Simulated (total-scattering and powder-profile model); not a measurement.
# How small particles of Li₂Si₂O₅ scatter

Li₂Si₂O₅ in the orthorhombic space group Ccc2, with a = 5.807 Å, b = 14.582 Å and c = 4.773 Å. The scattering of X-rays by spheres cut from this crystal, 2, 3 and 3.6 nm across, was summed over all pairs of atoms (Debye's formula). The particles keep the crystal's positions; real surfaces would relax.

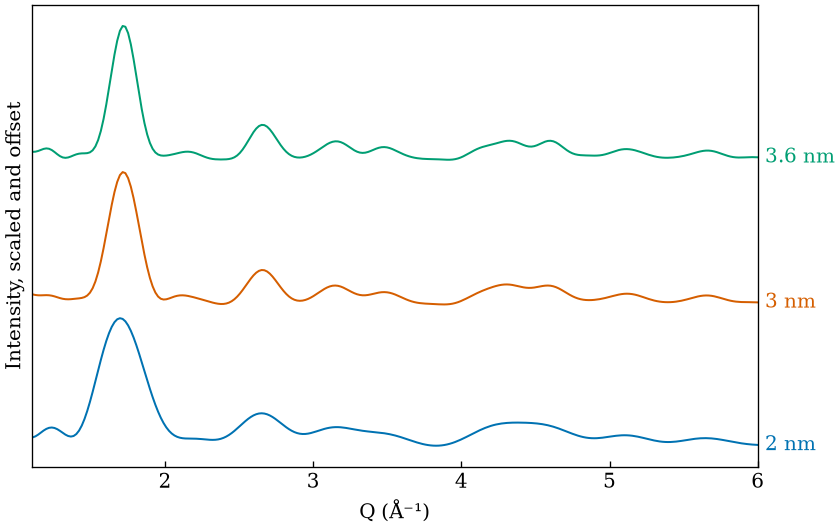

The strongest peak of the largest particle stands at 1.71 Å⁻¹. Its width at half height, counted from the valleys beside it, shrinks from 0.34 Å⁻¹ at 2 nm to 0.20 Å⁻¹ at 3.6 nm. A sphere of diameter D gives peaks about 7/D wide, 0.19 Å⁻¹ for 3.6 nm. The smallest particle has only 363 atoms, the largest 2153. With so few, the lines of the crystal become broad humps.

Unless a measurement is named, the values are calculated.
